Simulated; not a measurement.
# W: single-point calculation

The run: single-point calculation of W (Im-3m, 2 atoms in the cell). Method and program: DFT PBE, scalar-relativistic, plane waves, PAW, no spin polarisation.

The structure was made by swapping elements on the sites of another compound; it need not be a known phase. It belongs to a series of runs on one base structure; here: Cr -> W on all its sites, cell and atoms relaxed. Figures and captions count atoms from 1; the log counts them from 0 in places.

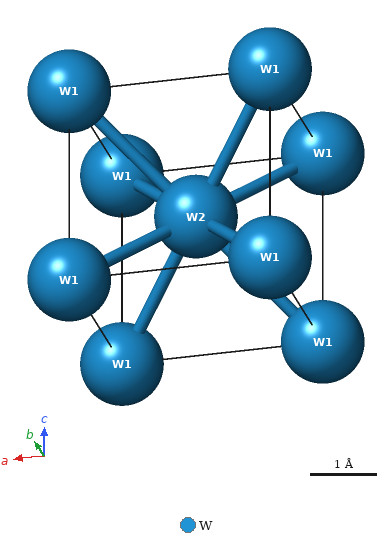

Figure 1. The input geometry (ball-and-stick view of the cell of the calculation, seen at an oblique angle; atoms are numbered from 1 in the order of the input). Near neighbours in the crystal (not all of them lie inside the picture): W has 8 W at 2.76 Å.

## Input file
```yaml
crystal:
  lattice:
    - [3.1830232838, 0.0, 0.0]
    - [0.0, 3.1830232838, 0.0]
    - [0.0, 0.0, 3.1830232838]
  atoms:
    - { symbol: W, position: [0.0, 0.0, 0.0] }
    - { symbol: W, position: [0.5, 0.5, 0.5] }
basis:
  ecutwfc: 420
kpoints:
  mp_grid: { grid: [6, 6, 6] }
hamiltonian:
  xc: pbe
scf:
  occupations: { method: gaussian, width: 0.1 }
output:
  forces: true
  stress: true
  eigenvalues: true
```

Hardware: 1 thread of AMD EPYC (Zen 3), 176 GiB of memory available, shared host.

Run as:
```bash
dft run input.yaml --threads 1 --pin off --max-ram 2560MiB --backend cpu --events-out ev --progress --plain --runs-dir out
```

## Output
```
Engine: dft, x86_64-unknown-linux-gnu
Pseudopotentials: kind: paw
Pseudopotential: W, paw, valence charge 14, recommended cutoff 420 eV (normal), W.paw
Functional definition: PBE
  parameter kappa = 0.804
  parameter beta = 0.06672455060314922
  exchange = pbe_x(kappa = kappa, mu = beta*pi^2/3)
  correlation = pbe_c(beta = beta)
Crystal: 2 atoms, lattice volume = 32.249 Å³
Basis set: ecut = 420 eV, 619 PW (Γ), exchange–correlation on 48×48×48 points (8 copies of the dense FFT grid, shifted against one another)
Bands: 18, of which v1, the nominal top of the filled ones, is band 14 counted from 1 (13 counted from 0)
Symmetry: 96 space group operations
Space group: Im-3m (ITA 229), of the structure as read, at distance tolerance 3.2e-5 Å
k-points: 20 of 216
Non-local potential: W, projectors of the file, l = 0: 3, l = 1: 2, l = 2: 2, l = 3: 1
PAW form: soft (Blöchl's): semilocal exchange-correlation on the pseudo side does not see the compensation charge
PAW one-centre angular grid: W, 590 points (default); XC on 64 Gauss nodes
Initial density: superposition of atomic densities (neutral atoms: chi_scale 0, normalization atom), corrected by the library's trained network
Initial wavefunctions: pseudopotential atomic-orbital guess
Functional: x = pbe(κ = 0.804, μ = 0.2195149727645171), c = pbe(β = 0.06672455060314922)
SCF iter   1: F=—  HF=-20769.673395 eV  |F-HF|=—  |Δ(HF+E_count)|=         —  Δρ=2.02e-3  dr2=6.07e-4  ethr=1.77e-3  ⟨swp⟩=4.9  Hψ=1464  notcnv=0
preconditioner: auto → none  [insulator: Δε(μ)=0.202 eV  Ē_g=5.538 eV  σ=0.100 eV  W_gap=0.56  n_scr=6 (ndim 8)  ℏωp=22.7 eV  f_vac=0.000  D(μ)=0.83/eV (n_scr^D=6)  ε∞_Penn≈17.7]
SCF iter   2: F=—  HF=-20769.674143 eV  |F-HF|=—  |Δ(HF+E_count)|=   7.48e-4  Δρ=8.98e-4  dr2=6.35e-5  ethr=2.17e-6  ⟨swp⟩=2.4  Hψ=774  notcnv=0
SCF iter   3: F=—  HF=-20769.674198 eV  |F-HF|=—  |Δ(HF+E_count)|=   5.48e-5  Δρ=2.06e-4  dr2=2.36e-6  ethr=2.27e-7  ⟨swp⟩=2.6  Hψ=610  notcnv=0
SCF iter   4: F=—  HF=-20769.674202 eV  |F-HF|=—  |Δ(HF+E_count)|=   4.67e-6  Δρ=2.47e-5  dr2=1.37e-7  ethr=8.43e-9  ⟨swp⟩=3.0  Hψ=637  notcnv=0
iter 5 did not close the SCF: its close was put off for the readings that it lacked (scf_convergence_deferred on its scf_iter line)
SCF iter   5: F=-20769.674202 eV  HF=-20769.674202 eV  |F-HF|=2.26e-10  |Δ(HF+E_count)|=   5.08e-8  Δρ=2.61e-6  dr2=3.92e-10  ethr=4.89e-10  ⟨swp⟩=2.0  Hψ=595  notcnv=0
SCF iter   6: F=-20769.674202 eV  HF=-20769.674202 eV  |F-HF|=1.46e-11  |Δ(HF+E_count)|=  3.57e-10  Δρ=1.71e-7  dr2=3.64e-12  ethr=1.40e-12  ⟨swp⟩=1.1  Hψ=1101  notcnv=0
SCF 1 converged in 6 iterations: F = -20769.674202 eV  dr2 = 3.64e-12
  greatest PAW one-centre occupation: 1.000 electrons in one spin orbital (limit 2), on the W atom at site 1 (counted from 0), in its partial waves of l = 0
SCF converged after 6 iterations
Free energy (F): -20769.674202 eV
Harris-Foulkes:  -20769.674202 eV  (|F-HF|=1.46e-11)
Internal energy: -20769.670009 eV  (E = F + TS)
E sigma→0 (E₀):  -20769.672106 eV
Entropy (-TS):   -0.004193 eV (-2.097 meV/atom)
Fermi energy:    22.244532 eV
--- Per-component energies (eV) ---
  E_band       = -174.348135
  E_kinetic    = 899.156095
  E_local      = -1221.149019  (includes V_loc(G=0)·N_el)
  E_nonlocal   = 0.588814
  E_hartree    = 437.078726
  E_xc         = -533.693638
  E_vxc        = -477.331706  (∫ρ·V_xc dr)
  E_paw        = -17124.806852  (= ΣΔE_a)
  E_vpaw       = -249.769706  (= ΣTr[D̂ρ^β])
  E_aug_tail   = -0.000126  (compensation charges beyond the density's cutoff)
  E_ewald      = -3226.844008
  E_smearing   = -0.004193  (= −TS)
  E_closure    = 0.000000  (closes the sum)
  Σ components = -20769.674202   (vs F -20769.674202, Δ=0.00e0)
--- Forces (eV/Å), atoms counted from 1 ---
  atom   1  W      0.00000000     0.00000000    -0.00000000
  atom   2  W      0.00000000    -0.00000000    -0.00000000
  max |Σ_I F_I| component: 6.05e-29 eV/Å
--- Stress (GPa, compression-positive) ---
       -0.123834       0.000000      -0.000000
       -0.000000      -0.123834      -0.000000
       -0.000000      -0.000000      -0.123834
  P = ⅓ Tr σ = -0.1238 GPa (-1.238 kbar)
--- Band table (eV; the first three rows and the last of 20) ---
  k-point 0: bands = ["-51.9274", "-51.7088", "-16.4106", "-16.4106", "-16.4106", "-15.5532", "-15.5532", "-15.5532", "12.6540", "16.4886", "16.4886", "20.9852", "20.9852", "20.9852", "24.4052", "24.4052", "27.2341", "27.2341"]
  k-point 1: bands = ["-51.9109", "-51.7215", "-16.4088", "-16.3517", "-16.3517", "-15.6707", "-15.6087", "-15.6087", "13.3018", "16.8338", "16.9770", "20.9368", "20.9368", "21.2888", "23.4697", "24.7390", "25.2773", "25.2773"]
  k-point 2: bands = ["-51.8671", "-51.7577", "-16.3642", "-16.1916", "-16.1916", "-15.9431", "-15.7621", "-15.7621", "15.0137", "17.7589", "17.8488", "21.0317", "21.0317", "21.4844", "22.1709", "23.0887", "23.0887", "25.1569"]
  k-point 19: bands = ["-51.7938", "-51.7938", "-16.1694", "-16.1694", "-16.1694", "-16.1694", "-16.1694", "-16.1694", "19.2685", "19.2685", "19.2685", "19.2685", "19.2685", "19.2685", "25.4177", "25.4177", "25.4177", "25.4177"]
```

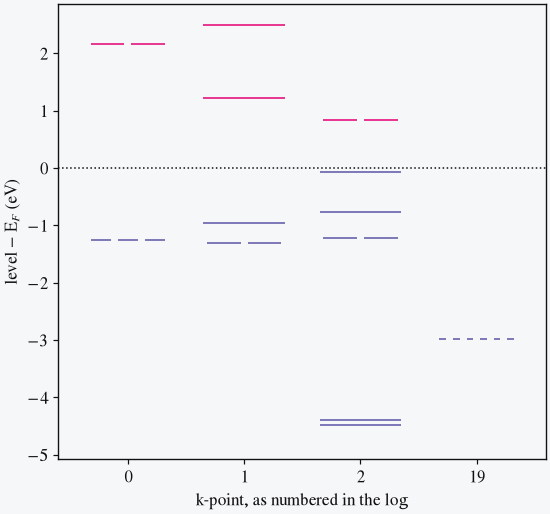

Figure 2. Kohn–Sham levels near the Fermi level (dotted) at the few k-points that the log prints; levels within 0.02 eV of each other stand side by side. The system is metallic on the full mesh.

## Results in brief

| quantity | value |
| --- | --- |
| outcome | converged |
| space group (tolerance 0.01 Å) | Im-3m (229) |
| electrons treated | 28 |
| free energy | −20769.6742 eV |
| Fermi energy | 22.245 eV |
| gap on the k-point mesh | none (metallic) |
| pressure | −0.12 GPa |
| largest force (length of the vector) | under 0.001 eV/Å |
| wall time | 1.1 s |
| peak memory | 0.32 GiB |

Spin–orbit coupling is left out, which matters for W.
